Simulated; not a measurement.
**Geometry relaxation, with input and output: FeSe2 (part 1 of 2)**

System: FeSe2 (6 atoms in the cell).
Method: DFT LDA, scalar-relativistic, plane waves, PAW, no spin polarisation.

The structure derives from an entry of the Crystallography Open Database. It belongs to a series of runs on one base structure; here: uniaxial strain along c, a, b and atoms relaxed: +3.0 %.

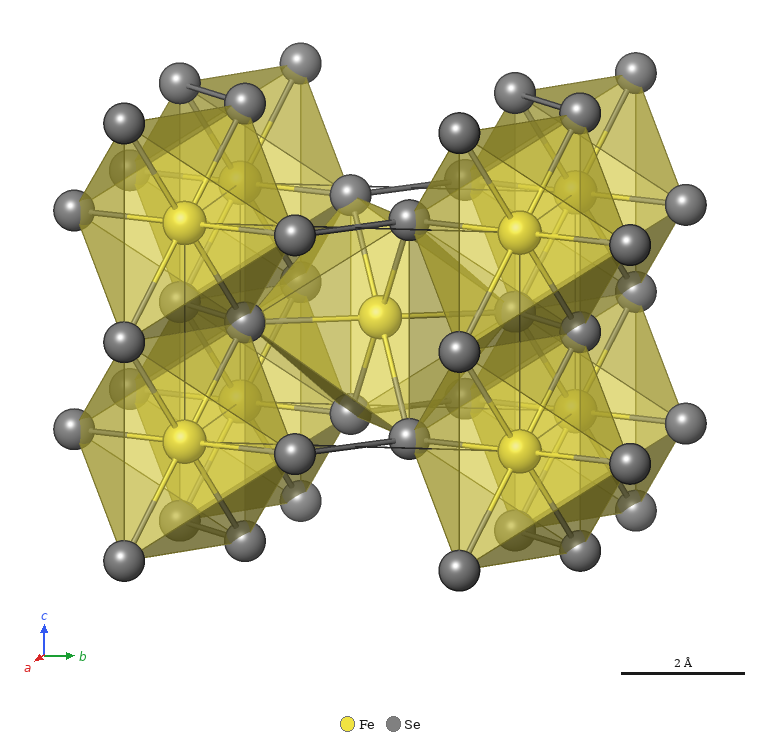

Figure 1. The structure as given in the input (polyhedral view of the cell of the calculation, seen slightly off an axis; polyhedra are completed across the faces of the cell). An atom can appear more than once, as a periodic image.

The input
```yaml
crystal:
  lattice:
    - [4.6499533953, 0.0, 0.0]
    - [0.0, 5.6017781635, 0.0]
    - [0.0, 0.0, 3.6226018128]
  atoms:
    - { symbol: Fe, position: [0.0, 0.0, 0.0] }
    - { symbol: Fe, position: [0.5, 0.5, 0.5] }
    - { symbol: Se, position: [0.2212982179, 0.3660653304, 0.0] }
    - { symbol: Se, position: [0.7787017821, 0.6339346696, 0.0] }
    - { symbol: Se, position: [0.7212982179, 0.1339346696, 0.5] }
    - { symbol: Se, position: [0.2787017821, 0.8660653304, 0.5] }
basis:
  ecutwfc: 420
kpoints:
  mp_grid: { grid: [8, 6, 10] }
hamiltonian:
  xc: lda
scf:
  occupations: { method: gaussian, width: 0.02 }
output:
  forces: true
  stress: true
  eigenvalues: true
relax:
  adjacent_minimum: "off"
  f_tol: 0.008
  max_steps: 40
  cell: { stress_tol: 0.015, fix: [c, angles] }
```

Run on 1 thread of Arm Neoverse V1, 24 GiB of memory available, shared host.

Launched with:
```bash
dft run input.yaml --threads 1 --pin off --max-ram 2560MiB --backend cpu --events-out ev --progress --plain --runs-dir out
```

Log
```
Engine: dft, aarch64-unknown-linux-gnu
Pseudopotentials: kind: paw
Pseudopotential: Fe, paw, valence charge 16, recommended cutoff 420 eV (normal), Fe.paw
Pseudopotential: Se, paw, valence charge 16, recommended cutoff 420 eV (normal), Se.paw
Functional definition: SPW92
  exchange = slater_x
  correlation = pw_c
Crystal: 6 atoms, lattice volume = 94.362 Å³
Basis set: ecut = 420 eV, 1845 PW (Γ)
Bands: 58, of which v1, the nominal top of the filled ones, is band 48 counted from 1 (47 counted from 0)
Symmetry: 8 space group operations
Space group: Pnnm (ITA 58), of the structure as read, at distance tolerance 4.6e-5 Å
k-points: 120 of 480
Non-local potential: Fe, projectors of the file, l = 0: 3, l = 1: 2, l = 2: 3, l = 3: 1
Non-local potential: Se, projectors of the file, l = 0: 2, l = 1: 2, l = 2: 3, l = 3: 1
PAW form: soft (Blöchl's): semilocal exchange-correlation on the pseudo side does not see the compensation charge
PAW frozen core: Fe, regenerated for the run's functional, and the local potential with it (the file was generated under x = pbe(κ = 0.804, μ = 0.2195149727645171), c = pbe(β = 0.06672455060314922))
PAW frozen core: Se, regenerated for the run's functional, and the local potential with it (the file was generated under x = pbe(κ = 0.804, μ = 0.2195149727645171), c = pbe(β = 0.06672455060314922))
PAW one-centre angular grid: Fe, 590 points (default); XC on 64 Gauss nodes
PAW one-centre angular grid: Se, 590 points (default); XC on 64 Gauss nodes
Initial density: superposition of atomic densities (neutral atoms: chi_scale 0, normalization atom), corrected by the library's trained network
Initial wavefunctions: pseudopotential atomic-orbital guess
Functional: x = slater, c = lda
SCF iter   1: F=—  HF=-30376.056993 eV  |F-HF|=—  |Δ(HF+E_count)|=         —  Δρ=1.28e-2  dr2=7.14e-2  ethr=1.77e-3  ⟨swp⟩=6.0  Hψ=24034  notcnv=0
preconditioner: auto → Resta (q_TF=auto, 2.736 Å⁻¹)  ε∞=8.0  [insulator: Δε(μ)=0.446 eV  Ē_g=9.133 eV  σ=0.020 eV  W_gap=1.00  n_scr=34 (ndim 8)  ℏωp=24.2 eV  f_vac=0.008  D(μ)=0.00/eV (n_scr^D=0)  ε∞_Penn≈8.0]
SCF iter   2: F=—  HF=-30376.045316 eV  |F-HF|=—  |Δ(HF+E_count)|=   1.17e-2  Δρ=4.88e-3  dr2=9.14e-3  ethr=7.44e-5  ⟨swp⟩=2.1  Hψ=8849  notcnv=0  defer=470
SCF iter   3: F=—  HF=-30376.043561 eV  |F-HF|=—  |Δ(HF+E_count)|=   1.76e-3  Δρ=9.19e-4  dr2=3.69e-4  ethr=9.52e-6  ⟨swp⟩=2.0  Hψ=7797  notcnv=0  defer=473
SCF iter   4: F=—  HF=-30376.043465 eV  |F-HF|=—  |Δ(HF+E_count)|=   9.61e-5  Δρ=2.17e-4  dr2=4.43e-5  ethr=3.85e-7  ⟨swp⟩=2.5  Hψ=11760  notcnv=0  defer=473
SCF iter   5: F=—  HF=-30376.043461 eV  |F-HF|=—  |Δ(HF+E_count)|=   3.75e-6  Δρ=5.39e-5  dr2=3.43e-6  ethr=4.62e-8  ⟨swp⟩=2.0  Hψ=10201  notcnv=0  defer=473
SCF iter   6: F=—  HF=-30376.043459 eV  |F-HF|=—  |Δ(HF+E_count)|=   1.53e-6  Δρ=1.89e-5  dr2=2.70e-7  ethr=3.57e-9  ⟨swp⟩=2.0  Hψ=11263  notcnv=0  defer=473
SCF iter   7: F=-30376.043459 eV  HF=-30376.043459 eV  |F-HF|=1.34e-8  |Δ(HF+E_count)|=   4.12e-8  Δρ=6.23e-6  dr2=4.07e-8  ethr=1.04e-10  ⟨swp⟩=8.6  Hψ=29658  notcnv=0
SCF 1 converged in 7 iterations: F = -30376.043459 eV  dr2 = 4.07e-8
  greatest PAW one-centre occupation: 1.001 electrons in one spin orbital (limit 2), on the Fe atom at site 1 (counted from 0), in its partial waves of l = 1
relax step   1: F+E_penalty+E_count = -30376.04345938 eV  Δ(F+E_penalty+E_count) = +0.000e0 eV  max|allowed force component| = 7.518e-2 eV/Å  Δτ_max = 0.0000 Å  P = -2.011 GPa  Ω = 94.362 Å³  fix = [c, alpha, beta, gamma]  reactions: c -7.050 GPa  (7 SCF iters, dr2 threshold 1.00e-7 eV, accepted)
Crystal: 6 atoms, lattice volume = 94.367 Å³
Basis set: ecut = 420 eV, 1849 PW (Γ)
Initial density: handed on by an earlier stage of this run
Initial wavefunctions: those handed on with the density
iter 1 solved again at ethr=2.95e-6 eV; its pass at ethr=3.10e-3 eV (dr2=2.84e-3 eV) is discarded
SCF iter   1: F=—  HF=-30376.043316 eV  |F-HF|=—  |Δ(HF+E_count)|=         —  Δρ=2.60e-3  dr2=2.93e-3  ethr=2.95e-6  ⟨swp⟩=2.4  Hψ=35788  notcnv=0
preconditioner: auto → Resta (q_TF=auto, 2.736 Å⁻¹)  ε∞=8.0  [insulator: Δε(μ)=0.432 eV  Ē_g=9.117 eV  σ=0.020 eV  W_gap=1.00  n_scr=34 (ndim 8)  ℏωp=24.2 eV  f_vac=0.006  D(μ)=0.00/eV (n_scr^D=0)  ε∞_Penn≈8.0]
SCF iter   2: F=—  HF=-30376.042382 eV  |F-HF|=—  |Δ(HF+E_count)|=   9.34e-4  Δρ=1.11e-3  dr2=8.13e-4  ethr=2.95e-6  ⟨swp⟩=1.0  Hψ=6969  notcnv=0
SCF iter   3: F=—  HF=-30376.042100 eV  |F-HF|=—  |Δ(HF+E_count)|=   2.81e-4  Δρ=2.05e-4  dr2=4.62e-5  ethr=8.47e-7  ⟨swp⟩=2.0  Hψ=9148  notcnv=0
SCF iter   4: F=—  HF=-30376.042086 eV  |F-HF|=—  |Δ(HF+E_count)|=   1.48e-5  Δρ=5.92e-5  dr2=3.30e-6  ethr=4.81e-8  ⟨swp⟩=2.0  Hψ=11288  notcnv=0
iter 5 did not close the SCF: its close was put off for the readings that it lacked (scf_convergence_deferred on its scf_iter line)
SCF iter   5: F=-30376.042085 eV  HF=-30376.042085 eV  |F-HF|=1.10e-7  |Δ(HF+E_count)|=   6.80e-7  Δρ=1.52e-5  dr2=1.87e-7  ethr=3.43e-9  ⟨swp⟩=2.8  Hψ=11943  notcnv=0
SCF iter   6: F=-30376.042085 eV  HF=-30376.042085 eV  |F-HF|=1.85e-8  |Δ(HF+E_count)|=   1.40e-8  Δρ=6.13e-6  dr2=2.88e-8  ethr=1.94e-10  ⟨swp⟩=3.0  Hψ=26674  notcnv=0
SCF 2 converged in 6 iterations: F = -30376.042085 eV  dr2 = 2.88e-8
relax step   2: F+E_penalty+E_count = -30376.04208496 eV  Δ(F+E_penalty+E_count) = +1.374e-3 eV  max|allowed force component| = 9.733e-2 eV/Å  Δτ_max = 0.0084 Å  P = -2.191 GPa  Ω = 94.367 Å³  energy of the carried Pulay correction = -2.774e-6 eV  fix = [c, alpha, beta, gamma]  (6 SCF iters, dr2 threshold 6.00e-7 eV, rejected (line search))
Crystal: 6 atoms, lattice volume = 94.449 Å³
Basis set: ecut = 420 eV, 1853 PW (Γ)
iter 1 solved again at ethr=9.41e-7 eV; its pass at ethr=3.10e-3 eV (dr2=9.03e-4 eV) is discarded
SCF iter   1: F=—  HF=-30376.047486 eV  |F-HF|=—  |Δ(HF+E_count)|=         —  Δρ=1.57e-3  dr2=1.08e-3  ethr=9.41e-7  ⟨swp⟩=2.6  Hψ=29471  notcnv=0
preconditioner: auto → Resta (q_TF=auto, 2.736 Å⁻¹)  ε∞=8.0  [insulator: Δε(μ)=0.435 eV  Ē_g=9.118 eV  σ=0.020 eV  W_gap=1.00  n_scr=34 (ndim 8)  ℏωp=24.2 eV  f_vac=0.006  D(μ)=0.00/eV (n_scr^D=0)  ε∞_Penn≈8.0]
SCF iter   2: F=—  HF=-30376.047162 eV  |F-HF|=—  |Δ(HF+E_count)|=   3.24e-4  Δρ=6.48e-4  dr2=2.65e-4  ethr=9.41e-7  ⟨swp⟩=1.0  Hψ=6960  notcnv=0
SCF iter   3: F=—  HF=-30376.047076 eV  |F-HF|=—  |Δ(HF+E_count)|=   8.59e-5  Δρ=1.27e-4  dr2=1.67e-5  ethr=2.76e-7  ⟨swp⟩=2.1  Hψ=8758  notcnv=0
SCF iter   4: F=—  HF=-30376.047070 eV  |F-HF|=—  |Δ(HF+E_count)|=   6.27e-6  Δρ=3.41e-5  dr2=8.99e-7  ethr=1.74e-8  ⟨swp⟩=2.0  Hψ=9181  notcnv=0
SCF iter   5: F=—  HF=-30376.047072 eV  |F-HF|=—  |Δ(HF+E_count)|=   1.89e-6  Δρ=8.59e-6  dr2=7.33e-8  ethr=9.36e-10  ⟨swp⟩=2.1  Hψ=11048  notcnv=0
SCF iter   6: F=—  HF=-30376.047072 eV  |F-HF|=—  |Δ(HF+E_count)|=   2.73e-8  Δρ=3.67e-6  dr2=1.13e-8  ethr=7.63e-11  ⟨swp⟩=2.0  Hψ=11462  notcnv=0
SCF iter   7: F=—  HF=-30376.047072 eV  |F-HF|=—  |Δ(HF+E_count)|=  4.04e-10  Δρ=1.34e-6  dr2=1.54e-9  ethr=1.17e-11  ⟨swp⟩=2.0  Hψ=11549  notcnv=0
SCF iter   8: F=—  HF=-30376.047072 eV  |F-HF|=—  |Δ(HF+E_count)|=  2.98e-10  Δρ=3.47e-7  dr2=1.26e-10  ethr=1.60e-12  ⟨swp⟩=2.0  Hψ=11682  notcnv=0
SCF iter   9: F=—  HF=-30376.047072 eV  |F-HF|=—  |Δ(HF+E_count)|=  2.91e-11  Δρ=1.11e-7  dr2=1.17e-11  ethr=1.00e-12  ⟨swp⟩=1.0  Hψ=6960  notcnv=0
SCF iter  10: F=-30376.047072 eV  HF=-30376.047072 eV  |F-HF|=7.28e-12  |Δ(HF+E_count)|=  7.28e-12  Δρ=2.71e-8  dr2=2.94e-13  ethr=1.00e-12  ⟨swp⟩=5.0  Hψ=30102  notcnv=0
SCF 3 converged in 10 iterations: F = -30376.047072 eV  dr2 = 2.94e-13
relax step   3: F+E_penalty+E_count = -30376.04707164 eV  Δ(F+E_penalty+E_count) = -3.612e-3 eV  max|allowed force component| = 3.069e-2 eV/Å  Δτ_max = 0.0032 Å  P = -2.210 GPa  Ω = 94.449 Å³  energy of the carried Pulay correction = -4.531e-5 eV  fix = [c, alpha, beta, gamma]  reactions: c -6.797 GPa  (10 SCF iters, accepted)
Crystal: 6 atoms, lattice volume = 94.481 Å³
iter 1 solved again at ethr=5.78e-8 eV; its pass at ethr=3.10e-3 eV (dr2=5.55e-5 eV) is discarded
SCF iter   1: F=—  HF=-30376.047281 eV  |F-HF|=—  |Δ(HF+E_count)|=         —  Δρ=2.55e-4  dr2=5.58e-5  ethr=5.78e-8  ⟨swp⟩=2.3  Hψ=27056  notcnv=0
preconditioner: auto → Resta (q_TF=auto, 2.736 Å⁻¹)  ε∞=8.0  [insulator: Δε(μ)=0.439 eV  Ē_g=9.115 eV  σ=0.020 eV  W_gap=1.00  n_scr=34 (ndim 8)  ℏωp=24.2 eV  f_vac=0.006  D(μ)=0.00/eV (n_scr^D=0)  ε∞_Penn≈8.0]
SCF iter   2: F=—  HF=-30376.047274 eV  |F-HF|=—  |Δ(HF+E_count)|=   7.45e-6  Δρ=1.22e-4  dr2=1.48e-5  ethr=5.78e-8  ⟨swp⟩=1.0  Hψ=6960  notcnv=0
SCF iter   3: F=—  HF=-30376.047271 eV  |F-HF|=—  |Δ(HF+E_count)|=   2.50e-6  Δρ=1.87e-5  dr2=3.55e-7  ethr=1.54e-8  ⟨swp⟩=2.2  Hψ=9221  notcnv=0
iter 4 did not close the SCF: its close was put off for the readings that it lacked (scf_convergence_deferred on its scf_iter line)
SCF iter   4: F=-30376.047271 eV  HF=-30376.047271 eV  |F-HF|=1.13e-8  |Δ(HF+E_count)|=   3.42e-8  Δρ=5.83e-6  dr2=2.13e-8  ethr=3.70e-10  ⟨swp⟩=2.6  Hψ=11695  notcnv=0
iter 5 did not close the SCF: its close was put off for the readings that it lacked (scf_convergence_deferred on its scf_iter line)
SCF iter   5: F=-30376.047271 eV  HF=-30376.047271 eV  |F-HF|=3.36e-9  |Δ(HF+E_count)|=   4.99e-9  Δρ=1.31e-6  dr2=2.10e-9  ethr=2.22e-11  ⟨swp⟩=2.0  Hψ=11565  notcnv=0
SCF iter   6: F=-30376.047271 eV  HF=-30376.047271 eV  |F-HF|=2.33e-10  |Δ(HF+E_count)|=   1.42e-9  Δρ=6.69e-7  dr2=5.67e-10  ethr=2.19e-12  ⟨swp⟩=2.1  Hψ=23932  notcnv=0
SCF 4 converged in 6 iterations: F = -30376.047271 eV  dr2 = 5.67e-10
  greatest PAW one-centre occupation: 1.001 electrons in one spin orbital (limit 2), on the Fe atom at site 0 (counted from 0), in its partial waves of l = 1
relax step   4: F+E_penalty+E_count = -30376.04727142 eV  Δ(F+E_penalty+E_count) = -1.998e-4 eV  max|allowed force component| = 1.060e-2 eV/Å  Δτ_max = 0.0018 Å  P = -2.250 GPa  Ω = 94.481 Å³  energy of the carried Pulay correction = -6.227e-5 eV  fix = [c, alpha, beta, gamma]  reactions: c -6.750 GPa  (6 SCF iters, dr2 threshold 6.82e-8 eV, accepted)
Crystal: 6 atoms, lattice volume = 94.468 Å³
iter 1 solved again at ethr=7.34e-9 eV; its pass at ethr=3.10e-3 eV (dr2=7.04e-6 eV) is discarded
SCF iter   1: F=—  HF=-30376.047301 eV  |F-HF|=—  |Δ(HF+E_count)|=         —  Δρ=1.10e-4  dr2=7.05e-6  ethr=7.34e-9  ⟨swp⟩=2.0  Hψ=26131  notcnv=0
preconditioner: auto → Resta (q_TF=auto, 2.736 Å⁻¹)  ε∞=8.0  [insulator: Δε(μ)=0.441 eV  Ē_g=9.117 eV  σ=0.020 eV  W_gap=1.00  n_scr=34 (ndim 8)  ℏωp=24.2 eV  f_vac=0.006  D(μ)=0.00/eV (n_scr^D=0)  ε∞_Penn≈8.0]
SCF iter   2: F=—  HF=-30376.047300 eV  |F-HF|=—  |Δ(HF+E_count)|=   1.54e-6  Δρ=4.91e-5  dr2=1.82e-6  ethr=7.34e-9  ⟨swp⟩=1.0  Hψ=6960  notcnv=0
SCF iter   3: F=—  HF=-30376.047299 eV  |F-HF|=—  |Δ(HF+E_count)|=   3.88e-7  Δρ=8.46e-6  dr2=6.82e-8  ethr=1.90e-9  ⟨swp⟩=2.6  Hψ=11064  notcnv=0
iter 4 did not close the SCF: its close was put off for the readings that it lacked (scf_convergence_deferred on its scf_iter line)
SCF iter   4: F=-30376.047299 eV  HF=-30376.047299 eV  |F-HF|=2.06e-9  |Δ(HF+E_count)|=   3.96e-9  Δρ=2.68e-6  dr2=4.21e-9  ethr=7.11e-11  ⟨swp⟩=2.8  Hψ=12584  notcnv=0
iter 5 did not close the SCF: its close was put off for the readings that it lacked (scf_convergence_deferred on its scf_iter line)
SCF iter   5: F=-30376.047299 eV  HF=-30376.047299 eV  |F-HF|=4.87e-10  |Δ(HF+E_count)|=  9.24e-10  Δρ=5.26e-7  dr2=2.53e-10  ethr=4.38e-12  ⟨swp⟩=2.0  Hψ=11296  notcnv=0
SCF iter   6: F=-30376.047299 eV  HF=-30376.047299 eV  |F-HF|=1.46e-11  |Δ(HF+E_count)|=  2.11e-10  Δρ=2.53e-7  dr2=6.22e-11  ethr=1.00e-12  ⟨swp⟩=2.3  Hψ=24036  notcnv=0
SCF 5 converged in 6 iterations: F = -30376.047299 eV  dr2 = 6.22e-11
relax step   5: F+E_penalty+E_count = -30376.04729936 eV  Δ(F+E_penalty+E_count) = -2.794e-5 eV  max|allowed force component| = 4.794e-4 eV/Å  Δτ_max = 0.0009 Å  P = -2.226 GPa  Ω = 94.468 Å³  energy of the carried Pulay correction = -5.546e-5 eV  fix = [c, alpha, beta, gamma]  reactions: c -6.722 GPa  (6 SCF iters, dr2 threshold 7.02e-9 eV, accepted)
Crystal: 6 atoms, lattice volume = 94.483 Å³
iter 1 solved again at ethr=4.72e-9 eV; its pass at ethr=3.10e-3 eV (dr2=4.53e-6 eV) is discarded
SCF iter   1: F=—  HF=-30376.047293 eV  |F-HF|=—  |Δ(HF+E_count)|=         —  Δρ=5.93e-5  dr2=4.57e-6  ethr=4.72e-9  ⟨swp⟩=2.0  Hψ=25770  notcnv=0
preconditioner: auto → Resta (q_TF=auto, 2.736 Å⁻¹)  ε∞=8.0  [insulator: Δε(μ)=0.441 eV  Ē_g=9.116 eV  σ=0.020 eV  W_gap=1.00  n_scr=34 (ndim 8)  ℏωp=24.2 eV  f_vac=0.006  D(μ)=0.00/eV (n_scr^D=0)  ε∞_Penn≈8.0]
SCF iter   2: F=—  HF=-30376.047293 eV  |F-HF|=—  |Δ(HF+E_count)|=   3.48e-7  Δρ=2.80e-5  dr2=1.24e-6  ethr=4.72e-9  ⟨swp⟩=1.0  Hψ=6960  notcnv=0
SCF iter   3: F=—  HF=-30376.047292 eV  |F-HF|=—  |Δ(HF+E_count)|=   1.57e-7  Δρ=4.35e-6  dr2=3.01e-8  ethr=1.30e-9  ⟨swp⟩=1.0  Hψ=6960  notcnv=0
SCF iter   4: F=—  HF=-30376.047292 eV  |F-HF|=—  |Δ(HF+E_count)|=  4.33e-10  Δρ=1.67e-6  dr2=1.96e-9  ethr=3.14e-11  ⟨swp⟩=2.0  Hψ=8771  notcnv=0
iter 5 did not close the SCF: its close was put off for the readings that it lacked (scf_convergence_deferred on its scf_iter line)
SCF iter   5: F=-30376.047292 eV  HF=-30376.047292 eV  |F-HF|=6.55e-11  |Δ(HF+E_count)|=  6.91e-11  Δρ=2.60e-7  dr2=7.99e-11  ethr=2.04e-12  ⟨swp⟩=1.0  Hψ=6960  notcnv=0
SCF iter   6: F=-30376.047292 eV  HF=-30376.047292 eV  |F-HF|=3.64e-12  |Δ(HF+E_count)|=  2.18e-11  Δρ=1.45e-7  dr2=1.78e-11  ethr=1.00e-12  ⟨swp⟩=3.0  Hψ=22819  notcnv=0
SCF 6 converged in 6 iterations: F = -30376.047292 eV  dr2 = 1.78e-11
relax step   6: F+E_penalty+E_count = -30376.04729245 eV  Δ(F+E_penalty+E_count) = +6.919e-6 eV  max|allowed force component| = 2.042e-4 eV/Å  Δτ_max = 0.0000 Å  P = -2.248 GPa  Ω = 94.483 Å³  energy of the carried Pulay correction = -6.314e-5 eV  fix = [c, alpha, beta, gamma]  reactions: c -6.733 GPa  (6 SCF iters, dr2 threshold 1.31e-9 eV, accepted)
Initial wavefunctions: pseudopotential atomic-orbital guess (no wavefunctions were taken with the density)
iter 1 solved again at ethr=7.87e-8 eV; its pass at ethr=3.10e-3 eV (dr2=7.55e-5 eV) is discarded
```

Run time: the LDA cell relaxation behind this (6 atoms in its input) took 5.1 min of wall time on one thread of Arm Neoverse V1. The machine was shared with other jobs. The program was a development build.
